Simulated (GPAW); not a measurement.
# Mg2Si (Fm-3m): G0W0 with GPAW, start to end

Aim: the G0W0 gap of Mg2Si (Fm-3m) on PBE, step by step.

Calculated with GPAW 26.7.0; PBE and many-body steps on it, plane waves.

## (1) The structure

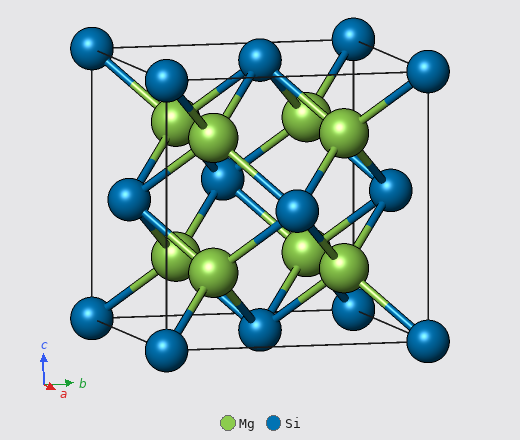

The starting structure, seen slightly off an axis (magnesium green, silicon blue). This picture shows the conventional cell, with its axes. Some periodic images of atoms are drawn too.

The cell and positions come from the Crystallography Open Database and are kept as given unless a step says otherwise.

## (2) Ground state

This step: GPAW 26.7.0; DFT, PBE, plane waves, PAW.

The ground-state density comes first.

run.py reads:

```python
import json
import numpy as np
from gpaw.mpi import world
from ase import Atoms
from gpaw import GPAW, PW, FermiDirac

atoms = Atoms(['Mg', 'Mg', 'Si'],
    cell=[[0.0000000000, 3.1750000000, 3.1750000000],
      [3.1750000000, 0.0000000000, 3.1750000000],
      [3.1750000000, 3.1750000000, 0.0000000000]],
    scaled_positions=[[0.2500000000, 0.2500000000, 0.2500000000],
      [0.7500000000, 0.7500000000, 0.7500000000],
      [0.0000000000, 0.0000000000, 0.0000000000]],
    pbc=(True, True, True))
calc = GPAW(mode=PW(450),
    xc='PBE',
    kpts={'size': (6, 6, 6), 'gamma': True},
    occupations=FermiDirac(0.001),
    nbands=-7,
    convergence={'density': 1e-6, 'bands': -3},
    maxiter=100,
    txt='gs.txt')
atoms.calc = calc
res = {'energy': atoms.get_potential_energy()}
kpts = calc.get_ibz_k_points()
res['kpts'] = kpts
res['eigenvalues'] = [calc.get_eigenvalues(kpt=k) for k in range(len(kpts))]
res['n_electrons'] = calc.get_number_of_electrons()
calc.write('gs.gpw')

if world.rank == 0:
    with open('result.json', 'w') as f:
        json.dump(res, f, default=lambda x: x.tolist())
```

The run is started by

```sh
mpirun -n 8 gpaw python run.py
```

Numbers of over 12 decimals in the logs are rounded to 6 here.

Output:

```text
__  _  _
 | _ |_)|_||  |
 |__||  | ||/\| - 26.7.0

Input parameters:
  mode=PW(ecut=450.000000),
  convergence={'density': 1e-06, 'bands': -3},
  kpts=MonkhorstPack(size=(6, 6, 6), gamma=True),
  maxiter=100,
  nbands=-7,
  occupations=Occupations(name='fermi-dirac', width=0.001, fixmagmom=False),
  xc=XC(name='PBE')
  [... matrices ...]
Diagonalizing LCAO Hamiltonian
Converting LCAO to pw mode

                      Mg

            Mg

       Si

Atoms  # Å, Bohr magnetons
|   | symbol |        x |        y |        z |    initial magnetic moments |
| 0 |     Mg | 1.587500 | 1.587500 | 1.587500 | ( 0.0000,  0.0000,  0.0000) |
| 1 |     Mg | 4.762500 | 4.762500 | 4.762500 | ( 0.0000,  0.0000,  0.0000) |
| 2 |     Si | 0.000000 | 0.000000 | 0.000000 | ( 0.0000,  0.0000,  0.0000) |

Unit cell  # Å
| periodic |        x |        y |        z |  lengths |    angles |
|      yes | 0.000000 | 3.175000 | 3.175000 | 4.490128 | 60.000000 |
|      yes | 3.175000 | 0.000000 | 3.175000 | 4.490128 | 60.000000 |
|      yes | 3.175000 | 3.175000 | 0.000000 | 4.490128 | 60.000000 |

Number of symmetries: 48
Symmetry operations  # r_c * U_cc + t_c -> r_c
|    | kind |            matrix            |
|  0 |  σ   |  1, 0, 0,  1, 0,-1,  1,-1, 0 |
|  1 |  C2  |  1, 0, 0,  1,-1, 0,  1, 0,-1 |
|  2 |  E   |  1, 0, 0,  0, 1, 0,  0, 0, 1 |
|  3 |  σ   |  1, 0, 0,  0, 0, 1,  0, 1, 0 |
|  4 |  C4  |  1, 0,-1,  1, 0, 0,  1,-1, 0 |
|  5 |  S6  |  1, 0,-1,  1,-1, 0,  1, 0, 0 |
|  6 |  σ   |  1, 0,-1,  0, 1,-1,  0, 0,-1 |
|  7 |  C3  |  1, 0,-1,  0, 0,-1,  0, 1,-1 |
|  8 |  S6  |  1,-1, 0,  1, 0, 0,  1, 0,-1 |
|  9 |  C4  |  1,-1, 0,  1, 0,-1,  1, 0, 0 |
| 10 |  C3  |  1,-1, 0,  0,-1, 1,  0,-1, 0 |
| 11 |  σ   |  1,-1, 0,  0,-1, 0,  0,-1, 1 |
| 12 |  σ   |  0, 1, 0,  1, 0, 0,  0, 0, 1 |
| 13 |  C4  |  0, 1, 0,  0, 1,-1, -1, 1, 0 |
| 14 |  C3  |  0, 1, 0,  0, 0, 1,  1, 0, 0 |
| 15 |  S6  |  0, 1, 0, -1, 1, 0,  0, 1,-1 |
| 16 |  C2  |  0, 1,-1,  1, 0,-1,  0, 0,-1 |
| 17 |  σ   |  0, 1,-1,  0, 1, 0, -1, 1, 0 |
| 18 |  S4  |  0, 1,-1,  0, 0,-1,  1, 0,-1 |
| 19 |  C4  |  0, 1,-1, -1, 1, 0,  0, 1, 0 |
| 20 |  C3  |  0, 0, 1,  1, 0, 0,  0, 1, 0 |
| 21 |  σ   |  0, 0, 1,  0, 1, 0,  1, 0, 0 |
| 22 |  S6  |  0, 0, 1,  0,-1, 1, -1, 0, 1 |
| 23 |  C4  |  0, 0, 1, -1, 0, 1,  0,-1, 1 |
| 24 |  S4  |  0, 0,-1,  1, 0,-1,  0, 1,-1 |
| 25 |  C3  |  0, 0,-1,  0, 1,-1,  1, 0,-1 |
| 26 |  C2  |  0, 0,-1,  0,-1, 0, -1, 0, 0 |
| 27 |  S6  |  0, 0,-1, -1, 0, 0,  0,-1, 0 |
| 28 |  S4  |  0,-1, 1,  1,-1, 0,  0,-1, 0 |
| 29 |  C4  |  0,-1, 1,  0, 0, 1, -1, 0, 1 |
| 30 |  C2  |  0,-1, 1,  0,-1, 0,  1,-1, 0 |
| 31 |  σ   |  0,-1, 1, -1, 0, 1,  0, 0, 1 |
| 32 |  C3  |  0,-1, 0,  1,-1, 0,  0,-1, 1 |
| 33 |  S6  |  0,-1, 0,  0, 0,-1, -1, 0, 0 |
| 34 |  S4  |  0,-1, 0,  0,-1, 1,  1,-1, 0 |
| 35 |  C2  |  0,-1, 0, -1, 0, 0,  0, 0,-1 |
| 36 |  C2  | -1, 1, 0,  0, 1, 0,  0, 1,-1 |
| 37 |  S6  | -1, 1, 0,  0, 1,-1,  0, 1, 0 |
| 38 |  S4  | -1, 1, 0, -1, 0, 1, -1, 0, 0 |
| 39 |  C3  | -1, 1, 0, -1, 0, 0, -1, 0, 1 |
| 40 |  S6  | -1, 0, 1,  0, 0, 1,  0,-1, 1 |
| 41 |  C2  | -1, 0, 1,  0,-1, 1,  0, 0, 1 |
| 42 |  C3  | -1, 0, 1, -1, 1, 0, -1, 0, 0 |
| 43 |  S4  | -1, 0, 1, -1, 0, 0, -1, 1, 0 |
| 44 |  C2  | -1, 0, 0,  0, 0,-1,  0,-1, 0 |
| 45 |  i   | -1, 0, 0,  0,-1, 0,  0, 0,-1 |
| 46 |  σ   | -1, 0, 0, -1, 1, 0, -1, 0, 1 |
| 47 |  C2  | -1, 0, 0, -1, 0, 1, -1, 1, 0 |

BZ-sampling:
  Number of BZ points: 216
  Number of IBZ points: 16

  Monkhorst-Pack size: [6, 6, 6]
  Monkhorst-Pack shift: [0.083333, 0.083333, 0.083333]

K-points  # in reciprocal-cell coordinates
|     |                                coordinates |     weight |
|   0 | (  0.00000000,   0.00000000,   0.00000000) | 0.00462963 |
|   1 | (  0.16666667,   0.16666667,   0.00000000) | 0.02777778 |
|   2 | (  0.16666667,   0.16666667,   0.16666667) | 0.03703704 |
|   3 | (  0.33333333,   0.16666667,   0.16666667) | 0.05555556 |
|   4 | (  0.33333333,   0.33333333,  -0.33333333) | 0.05555556 |
|   5 | (  0.33333333,   0.33333333,   0.00000000) | 0.02777778 |
|   6 | (  0.33333333,   0.33333333,   0.16666667) | 0.11111111 |
|   7 | (  0.33333333,   0.33333333,   0.33333333) | 0.03703704 |
|   8 | (  0.50000000,   0.33333333,  -0.33333333) | 0.11111111 |
|   9 | (  0.50000000,   0.33333333,  -0.16666667) | 0.05555556 |
| ... |                                            |            |
|  15 | (  0.50000000,   0.50000000,   0.50000000) | 0.01851852 |

Plane wave coefficients: 1411
Cutoff: 450.000000 eV

Spin-components: 1 (collinear spins)
Bands:           19
Projectors:      15
Spin-degeneracy: 2
Datatype:        complex128

  Storage: CPU
  Wave functions: 6_863_104 bytes (857_888 per core)
  Projectors: 7_946_752 bytes (993_344 per core)
  [... matrices ...]
Parallelization:
  kpt:    8
  domain: 1
  band:   1

Density:
  Valence electrons: 24.0
  Components: 1
  Grid points: [24 24 24]
  Charge: 0.0  # |e|

Potential:
  Grid points: [24 24 24]

species:
  Mg:
    name:    Magnesium
    Z:       12.0
    valence: 10
    core:    2
    charge:  0.0  # [|e|]
    compensation charges:
      type: gauss
      rc: 0.33  # [Å]
      lmax: 2
    cutoffs:
      filter: 1.86  # [Å]
      core: 0.54  # [Å]
    projectors
    | kind |    occ | energy [eV] | rcut [Å] |
    |   2s |  2.000 |     -79.840 |    1.090 |
    |   3s |  2.000 |      -4.705 |    1.090 |
    |   2p |  6.000 |     -46.613 |    1.085 |
    |   3p |  0.000 |      -1.330 |    1.085 |
    |    d |        |       0.000 |    1.037 |

    Using partial waves for Mg as LCAO basis

  Si:
    name:    Silicon
    Z:       14.0
    valence: 4
    core:    10
    charge:  0.0  # [|e|]
    compensation charges:
      type: gauss
      rc: 0.33  # [Å]
      lmax: 2
    cutoffs:
      filter: 1.86  # [Å]
      core: 2.06  # [Å]
    projectors
    | kind |    occ | energy [eV] | rcut [Å] |
    |   3s |  2.000 |     -10.812 |    1.058 |
    |   3p |  2.000 |      -4.081 |    1.058 |
    |    s |        |      16.399 |    1.058 |
    |    p |        |      23.130 |    1.058 |
    |    d |        |       0.000 |    1.058 |

    Using partial waves for Si as LCAO basis

Reference energy: -18785.634028  # eV

eigensolver:
  PPCG
  Converge bands: -3
  niter=2

density mixing:
  MSR1-Mixer
  Pratt-step length: 0.05
  Maximum mixing coefficient: 0.75
  Old densities: 10
  SVD Regularization: 0.005
  Good broyden scale: 1.0
  Trust region scale: 1.0
  Backstep threshold: 4.0
  History deletion threshold: 6.0
  Fourier metric: weight=20.0, sigma=0.015

occupation numbers:
  Fermi-Dirac:
    width: 0.0010  # eV

poisson solver:
  ecut: 3600.000000  # eV

xc functional:
  name: PBE with 2 nearest neighbor stencil

Initialization done in: 2.626 s

convergence criteria:
- Maximum integral of absolute [dens]ity change: 1e-06 electrons / valence electron
- Maximum [total energy] change in last 3 cyles: 0.0005 eV / valence electron
- Maximum integral of absolute [eigenst]ate change: 4e-08 eV^2 / valence electron
maximum number of iterations: 100

SCF iterations
|iter     |     time |      energy | eigst |  dens |
|iter:   1|  |   -9.503572 | +0.74 |       |
|iter:   2|  |   -9.412550 | -1.40 | -1.14 |
|iter:   3|  |   -9.065107 | -1.14 | -1.18 |
|iter:   4|  |   -9.071071 | -3.03 | -1.81 |
|iter:   5|  |   -9.072363c| -3.58 | -2.22 |
|iter:   6|  |   -9.072371c| -5.13 | -3.60 |
|iter:   7|  |   -9.072373c| -6.12 | -4.01 |
|iter:   8|  |   -9.072373c| -7.57c| -4.85 |
|iter:   9|  |   -9.072373c| -8.50c| -5.78 |
|iter:  10|  |   -9.072373c| -8.57c| -6.51c|

Converged in 10 steps
SCF loop duration: 2.201 s (0.220 s/step)
Energy contributions relative to reference atoms: (reference = -18785.634028)
  [... matrices ...]
Energy contributions:
  Kinetic:           5.494284
  Coulomb:          -1.867679
  Zero:             -0.058580
  External:          0.000000
  Xc:              -12.640398
  Entropy:          -0.000000
  Spinorbit:         0.000000
  ----------------------------
  Free energy:      -9.072373
  Extrapolated:     -9.072373

dipole moment: (-13.818021, -13.818021, -13.818021)  # |e|*Ang

Fermi level: 4.220
Eigenvalues  # (at kpt = [0.000, 0.000, 0.000])
| band index |      eig [eV] | occ [0-2] |
|          0 |       -71.924 |     2.000 |
|        ... |               |           |
|          4 |       -38.703 |     2.000 |
|          5 |       -38.691 |     2.000 |
|          6 |       -38.691 |     2.000 |
|          7 |       -38.691 |     2.000 |
|          8 |        -5.001 |     2.000 |
|          9 |         4.109 |     2.000 |
|         10 |         4.109 |     2.000 |
|         11 |         4.109 |     2.000 |
|         12 |         5.991 |     0.000 |
|         13 |         6.677 |     0.000 |
|         14 |         6.677 |     0.000 |
|         15 |         6.677 |     0.000 |
|         16 |        10.635 |     0.000 |
|         17 |        11.420 |     0.000 |
|         18 |        11.420 |     0.000 |

Gap: 0.204 eV
Transition (v -> c):
  (s=0, k=0, n=11, [0.00, 0.00, 0.00]) -> (s=0, k=12, n=12, [0.50, 0.50, 0.00])
Direct/indirect transitions are different
Direct gap: 1.883 eV
Transition at: (s=0, k=0, n=11, [0.00, 0.00, 0.00])
# Writing to gs.gpw (mode='')
  [... matrices ...]
```

The job ended after 7 s (8 MPI ranks of Intel Xeon Platinum 8259CL at 2.50GHz (Skylake/Cascade Lake), shared host; peak memory 1.3 GiB; 54 s of CPU time).

Numbers from this step:

- total energy: -9.072 eV
- gap: 0.2040 eV
- k of the valence top: 0, 0, 0
- k of the conduction bottom: 0.5, 0.5, 0
- least direct gap: 1.883 eV

The gap is indirect, with the least direct gap 1.68 eV higher.

## (3) Bands along the symmetry lines

The cheap functional maps the bands first; the places of the edges decide which points the dearer methods must see.

run.py reads:

```python
import json
import numpy as np
from gpaw.mpi import world
from gpaw import GPAW

path = [[0.000000, 0.000000, 0.000000],
    [0.062500, 0.000000, 0.062500],
    [0.125000, 0.000000, 0.125000],
    [0.187500, 0.000000, 0.187500],
    [0.250000, 0.000000, 0.250000],
    [0.312500, 0.000000, 0.312500],
    [0.375000, 0.000000, 0.375000],
    [0.437500, 0.000000, 0.437500],
    [0.500000, 0.000000, 0.500000],
    [0.515625, 0.031250, 0.515625],
    [0.531250, 0.062500, 0.531250],
    [0.546875, 0.093750, 0.546875],
    [0.562500, 0.125000, 0.562500],
    [0.578125, 0.156250, 0.578125],
    [0.593750, 0.187500, 0.593750],
    [0.609375, 0.218750, 0.609375],
    [0.625000, 0.250000, 0.625000],
    [0.375000, 0.375000, 0.750000],
    [0.328125, 0.328125, 0.656250],
    [0.281250, 0.281250, 0.562500],
    [0.234375, 0.234375, 0.468750],
    [0.187500, 0.187500, 0.375000],
    [0.140625, 0.140625, 0.281250],
    [0.093750, 0.093750, 0.187500],
    [0.046875, 0.046875, 0.093750],
    [0.000000, 0.000000, 0.000000],
    [0.062500, 0.062500, 0.062500],
    [0.125000, 0.125000, 0.125000],
    [0.187500, 0.187500, 0.187500],
    [0.250000, 0.250000, 0.250000],
    [0.312500, 0.312500, 0.312500],
    [0.375000, 0.375000, 0.375000],
    [0.437500, 0.437500, 0.437500],
    [0.500000, 0.500000, 0.500000],
    [0.500000, 0.468750, 0.531250],
    [0.500000, 0.437500, 0.562500],
    [0.500000, 0.406250, 0.593750],
    [0.500000, 0.375000, 0.625000],
    [0.500000, 0.343750, 0.656250],
    [0.500000, 0.312500, 0.687500],
    [0.500000, 0.281250, 0.718750],
    [0.500000, 0.250000, 0.750000],
    [0.500000, 0.218750, 0.718750],
    [0.500000, 0.187500, 0.687500],
    [0.500000, 0.156250, 0.656250],
    [0.500000, 0.125000, 0.625000],
    [0.500000, 0.093750, 0.593750],
    [0.500000, 0.062500, 0.562500],
    [0.500000, 0.031250, 0.531250],
    [0.500000, 0.000000, 0.500000]]
calc = GPAW('gs.gpw').fixed_density(kpts=path,
    symmetry='off',
    nbands=22,
    convergence={'bands': 18},
    txt='bands.txt')
res = {}
kpts = calc.get_ibz_k_points()
res['kpts'] = kpts
res['eigenvalues'] = [calc.get_eigenvalues(kpt=k) for k in range(len(kpts))]
res['n_electrons'] = calc.get_number_of_electrons()

if world.rank == 0:
    with open('result.json', 'w') as f:
        json.dump(res, f, default=lambda x: x.tolist())
```

The run is started by

```sh
mpirun -n 8 gpaw python run.py
```

Output:

```text
Diagonalizing LCAO Hamiltonian
Converting LCAO to pw mode
convergence criteria:
- Maximum integral of absolute [eigenst]ate change: 4e-08 eV^2 / valence electron
maximum number of iterations: 100

SCF iterations
|iter     |     time |      energy | eigst |  dens |
|iter:   1|  |             | +1.08 |       |
|iter:   2|  |             | -0.10 |       |
|iter:   3|  |             | -0.23 |       |
[...]
|iter:   7|  |             | -5.56 |       |
|iter:   8|  |             | -6.97 |       |
|iter:   9|  |             | -7.61c|       |
SCF steps: 9
  __  _  _
 | _ |_)|_||  |
 |__||  | ||/\| - 26.7.0

Input parameters:
  mode=PW(ecut=450.000000),
  convergence={'bands': 18},
  gpts=array([24, 24, 24]),
  kpts=KPoints(kpts=array([[0.      , 0.      , 0.      ],
         [0.0625  , 0.      , 0.0625  ],
         [0.125   , 0.      , 0.125   ],
         [0.1875  , 0.      , 0.1875  ],
[...]
[0.515625, 0.03125 , 0.515625],
[...]
[0.546875, 0.09375 , 0.546875],
[...]
[0.578125, 0.15625 , 0.578125],
[...]
[0.609375, 0.21875 , 0.609375],
[...]
[0.328125, 0.328125, 0.65625 ],
[...]
[0.234375, 0.234375, 0.46875 ],
[...]
[0.140625, 0.140625, 0.28125 ],
[...]
[0.046875, 0.046875, 0.09375 ],
[...]
[0.5     , 0.0625  , 0.5625  ],
         [0.5     , 0.03125 , 0.53125 ],
         [0.5     , 0.      , 0.5     ]])),
  maxiter=100,
  nbands=22,
  occupations=Occupations(name='fermi-dirac', width=0.001, fixmagmom=False),
  parallel={},
  symmetry=Symmetry(point_group=False, time_reversal=False),
  xc=XC(name='PBE')
  [... matrices ...]
timing:  # [seconds]
  Total: 0.039  # ━━━━━━━━━━━━━━━━━━━━━━━━━━━━━━━━━━━━━━━━━━━━━━━━━━━━━━━━━━━
```

The job ended after 8.8 s (8 MPI ranks; peak memory 1.4 GiB).

This step gave:

| Item | Value |
| --- | --- |
| gap | 0.2040 eV |
| k of the valence top | 0, 0, 0 |
| k of the conduction bottom | 0.5, 0, 0.5 |
| least direct gap | 1.883 eV |

The gap is 0.204 eV, as in the run before at this level.

The electronic bands at the labelled points (eV, zero at the top of the highest filled band):

| point | band 9 | band 10 | band 11 | band 12 | band 13 | band 14 | band 15 | band 16 |
| --- | --- | --- | --- | --- | --- | --- | --- | --- |
| Γ | -9.11 | 0.00 | 0.00 | 0.00 | 1.88 | 2.57 | 2.57 | 2.57 |
| X | -7.12 | -4.43 | -1.94 | -1.94 | 0.20 | 0.41 | 7.94 | 7.94 |
| U | -7.14 | -4.01 | -3.44 | -1.62 | 0.70 | 2.98 | 5.85 | 6.09 |
| jump to K | -7.14 | -4.01 | -3.44 | -1.62 | 0.70 | 2.98 | 5.85 | 6.09 |
| Γ | -9.11 | 0.00 | 0.00 | 0.00 | 1.88 | 2.57 | 2.57 | 2.57 |
| L | -7.68 | -4.76 | -0.70 | -0.70 | 1.27 | 2.55 | 2.55 | 5.02 |
| W | -7.07 | -3.60 | -3.60 | -2.65 | 2.67 | 3.57 | 3.57 | 3.91 |
| X | -7.12 | -4.43 | -1.94 | -1.94 | 0.20 | 0.41 | 7.94 | 7.94 |

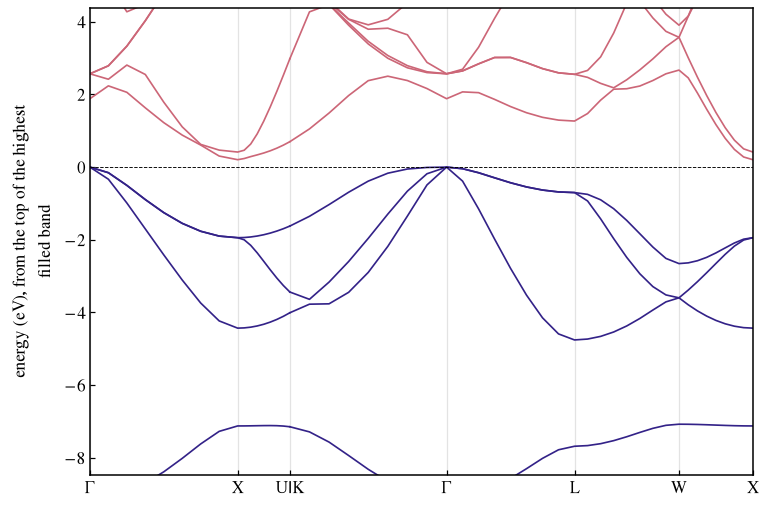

Electronic bands along the path; lines of filled and empty bands in two colours.

## (4) Empty states on the mesh, 4×4×4 mesh, 765 bands

The sums over transitions need many empty states on a uniform mesh; this step solves for them.

run.py reads:

```python
import json
import numpy as np
from gpaw.mpi import world
from gpaw import GPAW

calc = GPAW('gs.gpw').fixed_density(kpts={'size': (4, 4, 4), 'gamma': True},
    parallel={'domain': 1, 'band': 1},
    txt='nscf.txt')
calc.diagonalize_full_hamiltonian(nbands=765)
calc.write('full.gpw', mode='all')
res = {}
kpts = calc.get_ibz_k_points()
res['kpts'] = kpts
res['eigenvalues'] = [calc.get_eigenvalues(kpt=k) for k in range(len(kpts))]
res['n_electrons'] = calc.get_number_of_electrons()

if world.rank == 0:
    with open('result.json', 'w') as f:
        json.dump(res, f, default=lambda x: x.tolist())
```

The run is started by

```sh
mpirun -n 8 gpaw python run.py
```

Output:

```text
Diagonalizing LCAO Hamiltonian
Converting LCAO to pw mode
convergence criteria:
- Maximum integral of absolute [eigenst]ate change: 4e-08 eV^2 / valence electron
maximum number of iterations: 100

SCF iterations
|iter     |     time |      energy | eigst |  dens |
|iter:   1|  |             | +0.91 |       |
|iter:   2|  |             | -1.02 |       |
|iter:   3|  |             | -2.07 |       |
|iter:   4|  |             | -3.40 |       |
|iter:   5|  |             | -4.28 |       |
|iter:   6|  |             | -5.48 |       |
|iter:   7|  |             | -6.32 |       |
|iter:   8|  |             | -7.47c|       |
SCF steps: 8
  __  _  _
 | _ |_)|_||  |
 |__||  | ||/\| - 26.7.0

Input parameters:
  mode=PW(ecut=450.000000),
  convergence={'density': 1e-06, 'bands': -3},
  gpts=array([24, 24, 24]),
  kpts=MonkhorstPack(size=(4, 4, 4), gamma=True),
  maxiter=100,
  nbands=19,
  occupations=Occupations(name='fermi-dirac', width=0.001, fixmagmom=False),
  parallel={'domain': 1, 'band': 1},
  xc=XC(name='PBE')
Matrix size: 1411x1411
# Writing to full.gpw (mode='all')
  [... matrices ...]

timing:  # [seconds]
  Total: 3.644  # ━━━━━━━━━━━━━━━━━━━━━━━━━━━━━━━━━━━━━━━━━━━━━━━━━━━━━━━━━━━
```

The job ended after 9.2 s (8 MPI ranks; peak memory 2.4 GiB).

This step gave:

| Property | Result |
| --- | --- |
| gap | 0.2040 eV |
| k of the valence top | 0, 0, 0 |
| k of the conduction bottom | 0.5, 0.5, 0 |
| least direct gap | 1.883 eV |
| k points computed | 8 |
| lowest point of the top converged band, above the valence top | 289.1698 eV |

On this mesh the gap is 0.204 eV.

(Continued in part 2 of 2.)

[Paths, hosts, dates, memory and timing lines, banners, echoed tables and standing remarks are left out of the program output.]

[Logs are printed without paths, hosts, clocks, repeated set-up lines and the standing remarks that a program may print on its own settings, such as how far it seeks lower states.]

[Runs of the session that timed out or met a known fault of the program may be left out.]

[Hosts, paths, dates, database ids (printed as entryN), source tags and the programs' standing remarks are cut or masked in the printed files.]
